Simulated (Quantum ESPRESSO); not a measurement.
**TiBrO: orders under biaxial strain**

Aim: follow moments and order energies of TiBrO with biaxial strain.

Calculated with Quantum ESPRESSO 7.5; PBE with U = 3 eV on Ti d (ortho-atomic projectors); plane waves with GBRV 1.5 PBE potentials, no spin-orbit coupling.

**1. The starting structure**

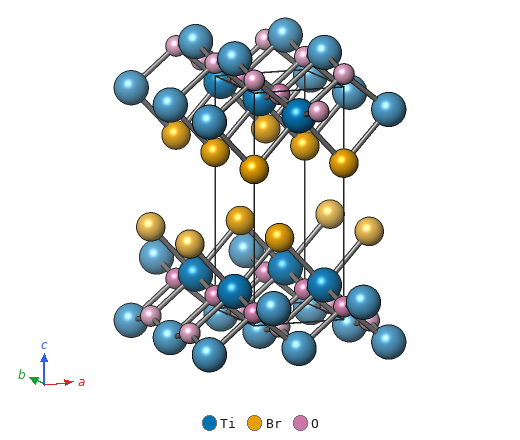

The cell as given, slightly off an axis (titanium blue, bromine orange, oxygen pink). 1×2×1 cells are drawn. Some periodic images of atoms are drawn too.

The cell comes from the Crystallography Open Database.

**2. Biaxial 0.96, ferro ++**

Lengths in the Cartesian xy plane scale by the factor; z is kept. Atoms keep their fractional places. Seeded atoms are those given a starting moment.

Input file pw.in:

```
&CONTROL
  calculation = 'scf'
  prefix = 'pwscf'
  outdir = './tmp'
  pseudo_dir = './pseudo'
  disk_io = 'nowf'
  tprnfor = .true.
  tstress = .true.
/
&SYSTEM
  ibrav = 0
  celldm(1) = 8
  nat = 6
  ntyp = 3
  ecutwfc = 40
  ecutrho = 280
  nbnd = 36
  occupations = 'smearing'
  smearing = 'fd'
  degauss = 0.00367493
  nspin = 2
  starting_magnetization(1) = 0.0833
  starting_magnetization(2) = 0
  starting_magnetization(3) = 0
/
&ELECTRONS
  conv_thr = 1.2d-08
  electron_maxstep = 150
  mixing_beta = 0.3
/
ATOMIC_SPECIES
Ti     47.8670 ti_pbe_v1.4.uspp.F.UPF
Br     79.9040 br_pbe_v1.4.uspp.F.UPF
O      15.9990 o_pbe_v1.2.uspp.F.UPF
CELL_PARAMETERS alat
   0.7907369995884    0.0000000000000    0.0000000000000
   0.0000000000000    0.8587671400749    0.0000000000000
   0.0000000000000    0.0000000000000    2.0146842646166
ATOMIC_POSITIONS crystal
Ti      0.0000000000    0.5000000000    0.1108000000
Ti      0.5000000000    0.0000000000    0.8892000000
Br      0.5000000000    0.5000000000    0.3280000000
Br      0.0000000000    0.0000000000    0.6720000000
O       0.5000000000    0.5000000000    0.9450000000
O       0.0000000000    0.0000000000    0.0550000000
K_POINTS automatic
6 6 6 0 0 0
HUBBARD {ortho-atomic}
U Ti-3d 3.0000
```

Run with:

```bash
$ OMP_NUM_THREADS=1 mpirun -n 2 pw.x -nk 2 -in pw.in > pw.out
```

Log:

```text
Program PWSCF v.7.5 starts

     Message from routine setup:
     using ibrav=0 with symmetry is DISCOURAGED, use correct ibrav instead

     K-points division:     npool     =       2
     Subspace diagonalization in iterative solution of the eigenvalue problem:

     bravais-lattice index     =            0
     lattice parameter (alat)  =       8.0000  a.u.
     unit-cell volume          =     700.4618 (a.u.)^3
     number of atoms/cell      =            6
     number of atomic types    =            3
     number of electrons       =        50.00
     number of Kohn-Sham states=           36
     kinetic-energy cutoff     =      40.0000  Ry
     charge density cutoff     =     280.0000  Ry
     scf convergence threshold =      1.2E-08
     mixing beta               =       0.3000
     number of iterations used =            8  plain     mixing
     Exchange-correlation= SLA  PW   PBE  PBE
                           (   1   4   3   4   0   0   0)
     Hubbard projectors: ortho-atomic
     Hubbard parameters of DFT+U (Dudarev formulation) in eV:
     U(Ti-3d) =  3.0000

     Internal variables: lda_plus_u =T, lda_plus_u_kind = 0

     Internal variables: orbital_resolved =F, hub_pot_fix =F, apply_U = F

     celldm(1)=   8.000000  celldm(2)=   0.000000  celldm(3)=   0.000000
     celldm(4)=   0.000000  celldm(5)=   0.000000  celldm(6)=   0.000000

     crystal axes: (cart. coord. in units of alat)
               a(1) = (   0.790737   0.000000   0.000000 )
               a(2) = (   0.000000   0.858767   0.000000 )
               a(3) = (   0.000000   0.000000   2.014684 )

     reciprocal axes: (cart. coord. in units 2 pi/alat)
               b(1) = (  1.264643  0.000000  0.000000 )
               b(2) = (  0.000000  1.164460  0.000000 )
               b(3) = (  0.000000  0.000000  0.496356 )

     PseudoPot. # 1 for Ti read from file:
     ti_pbe_v1.4.uspp.F.UPF
     Pseudo is Ultrasoft + core correction, Zval = 12.0

     PseudoPot. # 2 for Br read from file:
     br_pbe_v1.4.uspp.F.UPF
     Pseudo is Ultrasoft + core correction, Zval =  7.0

     PseudoPot. # 3 for O  read from file:
     o_pbe_v1.2.uspp.F.UPF
     Pseudo is Ultrasoft + core correction, Zval =  6.0

     atomic species   valence    mass     pseudopotential
     Ti               12.00    47.86700     Ti( 1.00)
     Br                7.00    79.90400     Br( 1.00)
     O                 6.00    15.99900     O ( 1.00)

     Starting magnetic structure
     atomic species   magnetization
     Ti              0.083
     Br              0.000
     O               0.000

      8 Sym. Ops., with inversion, found ( 4 have fractional translation)

   Cartesian axes

     site n.     atom                  positions (alat units)
         1        Ti     tau(   1) = (   0.0000000   0.4293836   0.2232270  )
         2        Ti     tau(   2) = (   0.3953685   0.0000000   1.7914572  )
         3        Br     tau(   3) = (   0.3953685   0.4293836   0.6608164  )
         4        Br     tau(   4) = (   0.0000000   0.0000000   1.3538678  )
         5        O      tau(   5) = (   0.3953685   0.4293836   1.9038766  )
         6        O      tau(   6) = (   0.0000000   0.0000000   0.1108076  )

     number of k points=    64  Fermi-Dirac smearing, width (Ry)=  0.0037
                       cart. coord. in units 2pi/alat
        k(    1) = (   0.0000000   0.0000000   0.0000000), wk =   0.0046296
        k(    2) = (   0.0000000   0.0000000   0.0827259), wk =   0.0092593
        k(    3) = (   0.0000000   0.0000000   0.1654519), wk =   0.0092593
        k(    4) = (   0.0000000   0.0000000  -0.2481778), wk =   0.0046296
        k(    5) = (   0.0000000   0.1940767   0.0000000), wk =   0.0092593
        [... 59 further k-points ...]

     Dense  grid:    55441 G-vectors     FFT dimensions: (  36,  40,  90)

     Smooth grid:    23947 G-vectors     FFT dimensions: (  30,  30,  72)

     Check: negative core charge=   -0.000003
     Generating pointlists ...
     new r_m :   0.1831 (alat units)  1.4647 (a.u.) for type    1
     new r_m :   0.2433 (alat units)  1.9462 (a.u.) for type    2
     new r_m :   0.1831 (alat units)  1.4647 (a.u.) for type    3

     Initial potential from superposition of free atoms

     starting charge      47.9999, renormalised to      50.0000

     negative rho (up, down):  1.381E-03 1.167E-03

     STARTING HUBBARD OCCUPATIONS:

     =================== HUBBARD OCCUPATIONS ===================
     ------------------------ ATOM    1 ------------------------
     Tr[ns(  1)] (up, down, total) =   1.00000  0.00000  1.00000
     Atomic magnetic moment for atom   1 =   1.00000
     [... lines left out ...]
     ------------------------ ATOM    2 ------------------------
     Tr[ns(  2)] (up, down, total) =   1.00000  0.00000  1.00000
     Atomic magnetic moment for atom   2 =   1.00000
     [... lines left out ...]
     Number of occupied Hubbard levels =    2.0000

     Atomic wfc used for Hubbard projectors are orthogonalized

     Starting wfcs are   36 randomized atomic wfcs

     Self-consistent Calculation

     iteration #  1     ecut=    40.00 Ry     beta= 0.30
     Davidson diagonalization with overlap
     ethr =  1.00E-02,  avg # of iterations =  5.4

     =================== HUBBARD OCCUPATIONS ===================
     ------------------------ ATOM    1 ------------------------
     Tr[ns(  1)] (up, down, total) =   1.70546  0.66152  2.36698
     Atomic magnetic moment for atom   1 =   1.04393
     [... lines left out ...]
     ------------------------ ATOM    2 ------------------------
     Tr[ns(  2)] (up, down, total) =   1.70546  0.66152  2.36698
     Atomic magnetic moment for atom   2 =   1.04393
     [... lines left out ...]
     Number of occupied Hubbard levels =    4.7340

     negative rho (up, down):  1.125E-03 1.259E-03

     total energy              =    -396.45828915 Ry
     estimated scf accuracy    <       1.98119534 Ry

     total magnetization       =     1.94 Bohr mag/cell
     absolute magnetization    =     2.28 Bohr mag/cell

     iteration #  2     ecut=    40.00 Ry     beta= 0.30
     Davidson diagonalization with overlap
     ethr =  3.96E-03,  avg # of iterations =  2.4

     negative rho (up, down):  1.041E-03 1.320E-03

     total energy              =    -397.00711664 Ry
     estimated scf accuracy    <       0.53163890 Ry

     total magnetization       =     1.98 Bohr mag/cell
     absolute magnetization    =     2.11 Bohr mag/cell

     [... further iterations left out ...]

     iteration # 14     ecut=    40.00 Ry     beta= 0.30
     Davidson diagonalization with overlap
     ethr =  7.77E-11,  avg # of iterations =  2.1

     negative rho (up, down):  5.218E-04 1.718E-03

     total energy              =    -397.13145982 Ry
     estimated scf accuracy    <       0.00000001 Ry

     total magnetization       =     2.00 Bohr mag/cell
     absolute magnetization    =     2.09 Bohr mag/cell

     iteration # 15     ecut=    40.00 Ry     beta= 0.30
     Davidson diagonalization with overlap
     ethr =  2.68E-11,  avg # of iterations =  2.0

     negative rho (up, down):  5.217E-04 1.718E-03

     Magnetic moment per site  (integrated on atomic sphere of radius R)
     atom   1 (R=0.183)  charge=  8.4187  magn=  0.6550
     atom   2 (R=0.183)  charge=  8.4187  magn=  0.6550
     atom   3 (R=0.243)  charge=  4.7777  magn=  0.0014
     atom   4 (R=0.243)  charge=  4.7777  magn=  0.0014
     atom   5 (R=0.183)  charge=  5.3262  magn= -0.0073
     atom   6 (R=0.183)  charge=  5.3262  magn= -0.0073

     End of self-consistent calculation

     =================== HUBBARD OCCUPATIONS ===================
     ------------------------ ATOM    1 ------------------------
     Tr[ns(  1)] (up, down, total) =   1.59777  0.60632  2.20409
     Atomic magnetic moment for atom   1 =   0.99145
     [... lines left out ...]
     ------------------------ ATOM    2 ------------------------
     Tr[ns(  2)] (up, down, total) =   1.59777  0.60632  2.20409
     Atomic magnetic moment for atom   2 =   0.99145
     [... lines left out ...]
     Number of occupied Hubbard levels =    4.4082

     Number of k-points >= 100: set verbosity='high' to print the bands.

     the Fermi energy is     8.6886 ev

!    total energy              =    -397.13145989 Ry
     estimated scf accuracy    <          2.7E-09 Ry
     smearing contrib. (-TS)   =      -0.00000000 Ry
     internal energy E=F+TS    =    -397.13145989 Ry

     The total energy is F=E-TS. E is the sum of the following terms:
     one-electron contribution =    -334.40876780 Ry
     hartree contribution      =     186.78383467 Ry
     xc contribution           =    -103.55384739 Ry
     ewald contribution        =    -146.18586865 Ry
     Hubbard energy            =       0.23318928 Ry

     total magnetization       =     2.00 Bohr mag/cell
     absolute magnetization    =     2.09 Bohr mag/cell

     convergence has been achieved in  15 iterations

     negative rho (up, down):  5.217E-04 1.718E-03

     Forces acting on atoms (cartesian axes, Ry/au):

     atom    1 type  1   force =     0.00000000    0.00000000    0.02668220
     atom    2 type  1   force =     0.00000000    0.00000000   -0.02668220
     atom    3 type  2   force =     0.00000000    0.00000000    0.03124153
     atom    4 type  2   force =     0.00000000    0.00000000   -0.03124153
     atom    5 type  3   force =     0.00000000    0.00000000    0.02262543
     atom    6 type  3   force =     0.00000000    0.00000000   -0.02262543

     Total force =     0.066331     Total SCF correction =     0.000115

     Computing stress (Cartesian axis) and pressure

     negative rho (up, down):  5.217E-04 1.718E-03
          total   stress  (Ry/bohr**3)                   (kbar)     P=      164.15
   0.00104259   0.00000000   0.00000000          153.37        0.00        0.00
   0.00000000   0.00159466   0.00000000            0.00      234.58        0.00
   0.00000000   0.00000000   0.00071042            0.00        0.00      104.51

=------------------------------------------------------------------------------=
   JOB DONE.
=------------------------------------------------------------------------------=
```

It took 2 min on 2 MPI ranks of Intel Xeon Platinum 8488C (Sapphire Rapids), shared host; peak memory 0.63 GiB; 4 min of CPU time.

Spin moment in the atom's sphere by atom:

| atom | spin moment in the atom's sphere (μB) |
| --- | --- |
| Ti1 | 0.655 |
| Ti2 | 0.655 |
| Br3 | 0.001 |
| Br4 | 0.001 |
| O5 | -0.007 |
| O6 | -0.007 |

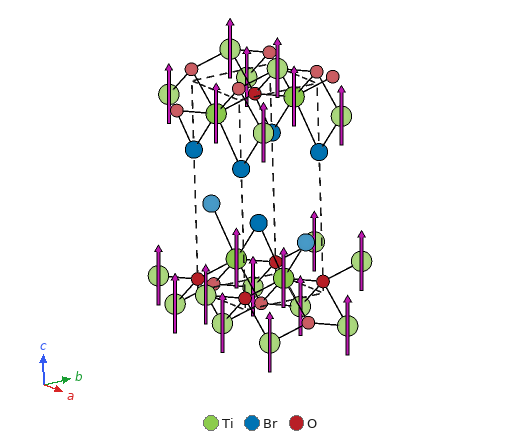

Spin moment in the atom's sphere as arrows, the longest 0.655 μB. Up and down stand for the sign. Arrows give size and sign along the axis of quantisation, drawn up and down the page. Some periodic images of atoms are drawn too.

Read from the output:

```
smearing term TS       : 1.56e-8 eV
pressure               : 16.42 GPa
magnetization          : 2 μB
absolute magnetization : 2.092 μB
final state            : ferromagnetic
```

**3. Biaxial 0.96, antiferro +-**

Changes to pw.in since step 2:

```diff
@@ -13,6 +13,6 @@
   nat = 6
-  ntyp = 3
+  ntyp = 4
   ecutwfc = 40
   ecutrho = 280
-  nbnd = 36
+  nbnd = 35
   occupations = 'smearing'
@@ -22,4 +22,5 @@
   starting_magnetization(1) = 0.0833
-  starting_magnetization(2) = 0
+  starting_magnetization(2) = -0.0833
   starting_magnetization(3) = 0
+  starting_magnetization(4) = 0
 /
@@ -31,3 +32,4 @@
 ATOMIC_SPECIES
-Ti     47.8670 ti_pbe_v1.4.uspp.F.UPF
+Ti1    47.8670 ti_pbe_v1.4.uspp.F.UPF
+Ti2    47.8670 ti_pbe_v1.4.uspp.F.UPF
 Br     79.9040 br_pbe_v1.4.uspp.F.UPF
@@ -39,4 +41,4 @@
 ATOMIC_POSITIONS crystal
-Ti      0.0000000000    0.5000000000    0.1108000000
-Ti      0.5000000000    0.0000000000    0.8892000000
+Ti1     0.0000000000    0.5000000000    0.1108000000
+Ti2     0.5000000000    0.0000000000    0.8892000000
 Br      0.5000000000    0.5000000000    0.3280000000
@@ -48,2 +50,3 @@
 HUBBARD {ortho-atomic}
-U Ti-3d 3.0000
+U Ti1-3d 3.0000
+U Ti2-3d 3.0000
```

Log:

```text
     [... lines left out ...]
Program PWSCF v.7.5 starts
     [... lines left out ...]
     number of atoms/cell      =            6
     [... lines left out ...]
     number of electrons       =        50.00
     number of Kohn-Sham states=           35
     kinetic-energy cutoff     =      40.0000  Ry
     charge density cutoff     =     280.0000  Ry
     scf convergence threshold =      1.2E-08
     [... lines left out ...]
      4 Sym. Ops. (no inversion) found
     [... lines left out ...]
     number of k points=    64  Fermi-Dirac smearing, width (Ry)=  0.0037
     [... lines left out ...]
     iteration # 95     ecut=    40.00 Ry     beta= 0.30
     [... lines left out ...]
[key lines of the parts left out:]
total energy              =    -397.06248888 Ry
total magnetization       =     0.00 Bohr mag/cell
```

Wall time 8 min (2 MPI ranks); peak memory 0.63 GiB.

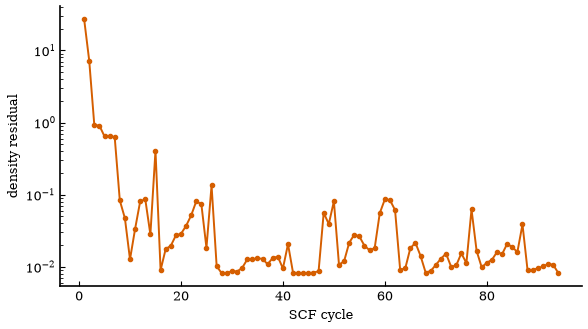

Residual by cycle in this run.

The run was cut off at its time limit.

After 94 cycles the residual stands at 0.0083.

**4. Biaxial 0.96, no spin polarisation**

Changes to pw.in since step 3:

```diff
@@ -13,3 +13,3 @@
   nat = 6
-  ntyp = 4
+  ntyp = 3
   ecutwfc = 40
@@ -20,7 +20,2 @@
   degauss = 0.00367493
-  nspin = 2
-  starting_magnetization(1) = 0.0833
-  starting_magnetization(2) = -0.0833
-  starting_magnetization(3) = 0
-  starting_magnetization(4) = 0
 /
@@ -32,4 +27,3 @@
 ATOMIC_SPECIES
-Ti1    47.8670 ti_pbe_v1.4.uspp.F.UPF
-Ti2    47.8670 ti_pbe_v1.4.uspp.F.UPF
+Ti     47.8670 ti_pbe_v1.4.uspp.F.UPF
 Br     79.9040 br_pbe_v1.4.uspp.F.UPF
@@ -41,4 +35,4 @@
 ATOMIC_POSITIONS crystal
-Ti1     0.0000000000    0.5000000000    0.1108000000
-Ti2     0.5000000000    0.0000000000    0.8892000000
+Ti      0.0000000000    0.5000000000    0.1108000000
+Ti      0.5000000000    0.0000000000    0.8892000000
 Br      0.5000000000    0.5000000000    0.3280000000
@@ -50,3 +44,2 @@
 HUBBARD {ortho-atomic}
-U Ti1-3d 3.0000
-U Ti2-3d 3.0000
+U Ti-3d 3.0000
```

Log:

```text
     [... lines left out ...]
Program PWSCF v.7.5 starts
     [... lines left out ...]
     number of atoms/cell      =            6
     [... lines left out ...]
     number of electrons       =        50.00
     number of Kohn-Sham states=           35
     kinetic-energy cutoff     =      40.0000  Ry
     charge density cutoff     =     280.0000  Ry
     scf convergence threshold =      1.2E-08
     [... lines left out ...]
      8 Sym. Ops., with inversion, found ( 4 have fractional translation)
     [... lines left out ...]
     number of k points=    64  Fermi-Dirac smearing, width (Ry)=  0.0037
     [... lines left out ...]
     iteration # 14     ecut=    40.00 Ry     beta= 0.30
     [... lines left out ...]
     Tr[ns(  1)] =   2.23502
     [... lines left out ...]
     Tr[ns(  2)] =   2.23502
     [... lines left out ...]
     the Fermi energy is     9.3035 ev
!    total energy              =    -397.03136880 Ry
     estimated scf accuracy    <          4.5E-09 Ry
     smearing contrib. (-TS)   =      -0.00122306 Ry
     [... lines left out ...]
     convergence has been achieved in  14 iterations
     [... lines left out ...]
     Total force =     0.079693     Total SCF correction =     0.000042
     [... lines left out ...]
          total   stress  (Ry/bohr**3)                   (kbar)     P=      130.51
     [... lines left out ...]
```

The job ended after 60 s (2 MPI ranks; peak memory 0.46 GiB; 2 min of CPU time).

Numbers from this step:

```yaml
smearing_term_ts: 0.01664 eV
pressure: 13.05 GPa
final_state: non-magnetic (no spin polarisation)
```

(Part 1 of 2 ends here.)

[Logs and program files are shortened in this print: banners, set-up blocks, solver, clock and traceback lines can be left out without a mark of their own.]

[Logs are printed without paths, hosts, clocks, repeated set-up lines and the standing remarks that a program may print on its own settings, such as how far it seeks lower states.]

[Hosts, paths, dates, database ids (printed as entryN), source tags and the programs' standing remarks are cut or masked in the printed files.]

[Where a cell is said to come from a database of computed structures, the database is the Materials Project.]
